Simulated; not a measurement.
**Single-point calculation of Be2HN**

System: Be2HN (R-3m, 4 atoms in the cell).
Method: DFT, PBEsol, plane waves, PAW, no spin polarisation.

The structure was made by swapping elements on the sites of another compound; it need not be a known phase. Figures and captions count atoms from 1; the log counts them from 0 in places.

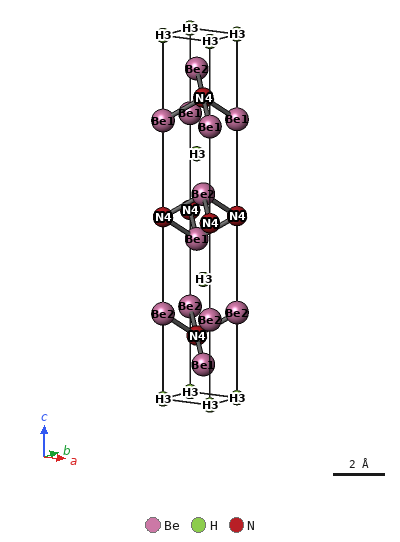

The structure as given in the input (ball-and-stick view of the cell 3 times as large as that of the calculation, set on its symmetry axes, seen slightly off an axis; atoms are numbered from 1 in the order of the input).

**Input file**
```yaml
crystal:
  lattice:
    - [1.4804434249, 0.8547344099, 4.8215121907]
    - [-1.4804434249, 0.8547344099, 4.8215121907]
    - [0.0, -1.7094688198, 4.8215121907]
  atoms:
    - { symbol: Be, position: [0.7657438362, 0.7657438362, 0.7657438362] }
    - { symbol: Be, position: [0.2342561638, 0.2342561638, 0.2342561638] }
    - { symbol: H, position: [0.0, 0.0, 0.0] }
    - { symbol: "N", position: [0.5, 0.5, 0.5] }
kpoints:
  mp_grid: { grid: [12, 12, 12], shift: [0.5, 0.5, 0.5] }
hamiltonian:
  xc: pbesol
scf:
  occupations: { method: gaussian, width: 0.02 }
output:
  forces: true
  eigenvalues: true
  stress: true
accuracy: low
```

Machine: 1 thread of an x86-64 CPU, shared host.

Command:
```bash
dft run input.yaml --threads 1 --pin off --max-ram 1331MiB --backend cpu --events-out ev --progress --plain --runs-dir out
```

**Log**
```
basis.fft_grid_basis auto: the FFT boxes are laid along the combinations [[1, 0, -1], [0, 1, -1], [0, 0, 1]] of the cell's own vectors, 2.961, 2.961 and 5.116 Å long. The dense box has 20×20×36 points. Along the cell's own vectors, as sized, it would have 36×36×36, 3.24 times as many. Of the 12 symmetry operations that the crystal satisfies within crystal.symmetry.tolerance (time reversal apart; of a slab, those that keep its plane) the dense box along the cell's own vectors carries 12, and the one as laid loses 8 of those. basis.fft_grid_basis: typed keeps the cell's own vectors: state it where this run's energies or levels are differenced outside the engine with another run's, or held beside a run that keeps those vectors.
Engine: dft, x86_64-unknown-linux-gnu
Pseudopotentials: kind: paw
Pseudopotential: Be, paw, valence charge 2, recommended cutoff 420 eV (normal), Be.paw
Pseudopotential: H, paw, valence charge 1, recommended cutoff 420 eV (normal), H.paw
Pseudopotential: N, paw, valence charge 5, recommended cutoff 420 eV (normal), N.paw
Functional definition: PBEsol
  exchange = pbesol_x
  correlation = pbesol_c
Crystal: 4 atoms, lattice volume = 36.606 Å³
Basis set: ecut = 420 eV, 707 PW (Γ), FFT grids on a1−a3, a2−a3, a3, exchange–correlation on 40×40×72 points (8 copies of the dense FFT grid, shifted against one another)
Bands: 9, of which v1, the nominal top of the filled ones, is band 5 counted from 1 (4 counted from 0)
Symmetry: 12 space group operations
Space group: R-3m (ITA 166), of the structure as read, at distance tolerance 3.3e-5 Å
k-points: 182 of 1728
Non-local potential: Be, projectors of the file, l = 0: 2, l = 1: 2, l = 2: 1
Non-local potential: H, projectors of the file, l = 0: 2, l = 1: 1
Non-local potential: N, projectors of the file, l = 0: 2, l = 1: 2, l = 2: 1
PAW form: soft (Blöchl's): semilocal exchange-correlation on the pseudo side does not see the compensation charge
PAW frozen core: Be, regenerated for the run's functional, and the local potential with it (the file was generated under x = pbe(κ = 0.804, μ = 0.2195149727645171), c = pbe(β = 0.06672455060314922))
PAW frozen core: N, regenerated for the run's functional, and the local potential with it (the file was generated under x = pbe(κ = 0.804, μ = 0.2195149727645171), c = pbe(β = 0.06672455060314922))
PAW one-centre angular grid: Be, 110 points (default); XC on 64 Gauss nodes
PAW one-centre angular grid: H, 110 points (default); XC on 64 Gauss nodes
PAW one-centre angular grid: N, 110 points (default); XC on 64 Gauss nodes
Initial density: superposition of atomic densities (neutral atoms: chi_scale 0, normalization atom), corrected by the library's trained network
Initial wavefunctions: pseudopotential atomic-orbital guess
Functional: x = pbesol(κ = 0.804, μ = 0.12345679012345678), c = pbesol(β = 0.046)
SCF iter   1: F=—  HF=-574.953876 eV  |F-HF|=—  |Δ(HF+E_count)|=         —  Δρ=4.73e-3  dr2=1.15e-2  ethr=1.77e-3  ⟨swp⟩=6.1  Hψ=11784  notcnv=0
preconditioner: auto → none  [insulator: Δε(μ)=0.684 eV  Ē_g=10.842 eV  σ=0.020 eV  W_gap=1.00  n_scr=2 (ndim 8)  ℏωp=19.4 eV  f_vac=0.000  D(μ)=0.00/eV (n_scr^D=0)  ε∞_Penn≈4.2]
SCF iter   2: F=—  HF=-574.949433 eV  |F-HF|=—  |Δ(HF+E_count)|=   4.44e-3  Δρ=1.71e-3  dr2=1.10e-3  ethr=1.15e-4  ⟨swp⟩=2.0  Hψ=3785  notcnv=0
SCF iter   3: F=—  HF=-574.949035 eV  |F-HF|=—  |Δ(HF+E_count)|=   3.98e-4  Δρ=5.07e-4  dr2=1.05e-4  ethr=1.10e-5  ⟨swp⟩=2.4  Hψ=2595  notcnv=0
SCF iter   4: F=—  HF=-574.949023 eV  |F-HF|=—  |Δ(HF+E_count)|=   1.26e-5  Δρ=3.93e-4  dr2=6.46e-5  ethr=1.05e-6  ⟨swp⟩=2.1  Hψ=2391  notcnv=0
SCF iter   5: F=—  HF=-574.949034 eV  |F-HF|=—  |Δ(HF+E_count)|=   1.17e-5  Δρ=1.42e-4  dr2=8.03e-6  ethr=6.46e-7  ⟨swp⟩=2.0  Hψ=2251  notcnv=0
SCF iter   6: F=—  HF=-574.949033 eV  |F-HF|=—  |Δ(HF+E_count)|=   1.42e-6  Δρ=2.55e-5  dr2=2.54e-7  ethr=8.03e-8  ⟨swp⟩=2.6  Hψ=2274  notcnv=0
SCF iter   7: F=-574.949033 eV  HF=-574.949033 eV  |F-HF|=1.19e-9  |Δ(HF+E_count)|=   3.61e-8  Δρ=2.19e-6  dr2=1.85e-9  ethr=1.00e-9  ⟨swp⟩=4.0  Hψ=4917  notcnv=0
SCF 1 converged in 7 iterations: F = -574.949033 eV  dr2 = 1.85e-9
  greatest PAW one-centre occupation: 0.774 electrons in one spin orbital (limit 2), on the N atom at site 3 (counted from 0), in its partial waves of l = 0
SCF converged after 7 iterations
Free energy (F): -574.949033 eV
Harris-Foulkes:  -574.949033 eV  (|F-HF|=1.19e-9)
Internal energy: -574.949033 eV  (E = F + TS)
E sigma→0 (E₀):  -574.949033 eV
Fermi energy:    4.330002 eV
--- Per-component energies (eV) ---
  E_band       = -11.788190
  E_kinetic    = 170.316677
  E_local      = -316.708892  (includes V_loc(G=0)·N_el)
  E_nonlocal   = 52.897253
  E_hartree    = 112.684502
  E_xc         = -102.609275
  E_vxc        = -122.806948  (∫ρ·V_xc dr)
  E_paw        = -235.861047  (= ΣΔE_a)
  E_vpaw       = -20.855115  (= ΣTr[D̂ρ^β])
  E_aug_tail   = -0.000941  (compensation charges beyond the density's cutoff)
  E_ewald      = -255.714472
  E_core_change = 0.047161  (= ΣΔE_core)
  E_smearing   = -0.000000  (= −TS)
  E_closure    = -0.000000  (closes the sum)
  Σ components = -574.949033   (vs F -574.949033, Δ=0.00e0)
--- Forces (eV/Å), atoms counted from 1 ---
  atom   1  Be     0.00000000     0.00000000     2.82740723
  atom   2  Be    -0.00000000    -0.00000000    -2.82740723
  atom   3  H      0.00000000     0.00000000    -0.00000000
  atom   4  N     -0.00000000     0.00000000    -0.00000000
  max |Σ_I F_I| component: 4.44e-16 eV/Å
--- Stress (GPa, compression-positive) ---
      -35.687083      -0.000000      -0.000000
       -0.000000     -35.687083       0.000000
       -0.000000       0.000000     -34.033516
  P = ⅓ Tr σ = -35.1359 GPa (-351.359 kbar)
--- Band table (eV; the first three rows and the last of 182) ---
  k-point 0: bands = ["-10.5401", "-2.2111", "-0.2492", "4.0502", "4.0502", "9.3244", "10.0711", "12.3026", "12.3026"]
  k-point 1: bands = ["-10.4484", "-2.1693", "-0.0458", "3.5176", "3.9090", "9.1927", "10.4827", "11.9617", "12.4392"]
  k-point 2: bands = ["-10.1856", "-1.9243", "0.3696", "2.3176", "3.5539", "8.9290", "10.6752", "11.1480", "12.5513"]
  k-point 181: bands = ["-10.3694", "-3.5108", "3.0753", "3.4653", "3.8906", "6.2440", "10.9454", "12.1646", "12.6456"]
```

**Key numbers**

| quantity | value |
| --- | --- |
| outcome | converged |
| space group (tolerance 0.01 Å) | R-3m (166) |
| electrons treated | 10 |
| free energy | −574.9490 eV |
| Fermi energy | 4.330 eV |
| gap on the k-point mesh | 0.56 eV |
| pressure | −35.14 GPa |
| largest force (length of the vector) | 2.827 eV/Å |
| wall time | 12 s |
| peak memory | 0.35 GiB |

**Remarks**

Settings chosen away from the usual ones: accuracy set to low; kpoints.mp_grid.shift set to [0.5, 0.5, 0.5]; basis.ecutwfc removed. These settings are looser than, or depart from, a standard set-up, so the numbers are not reference values for this system. The input asks for low accuracy.
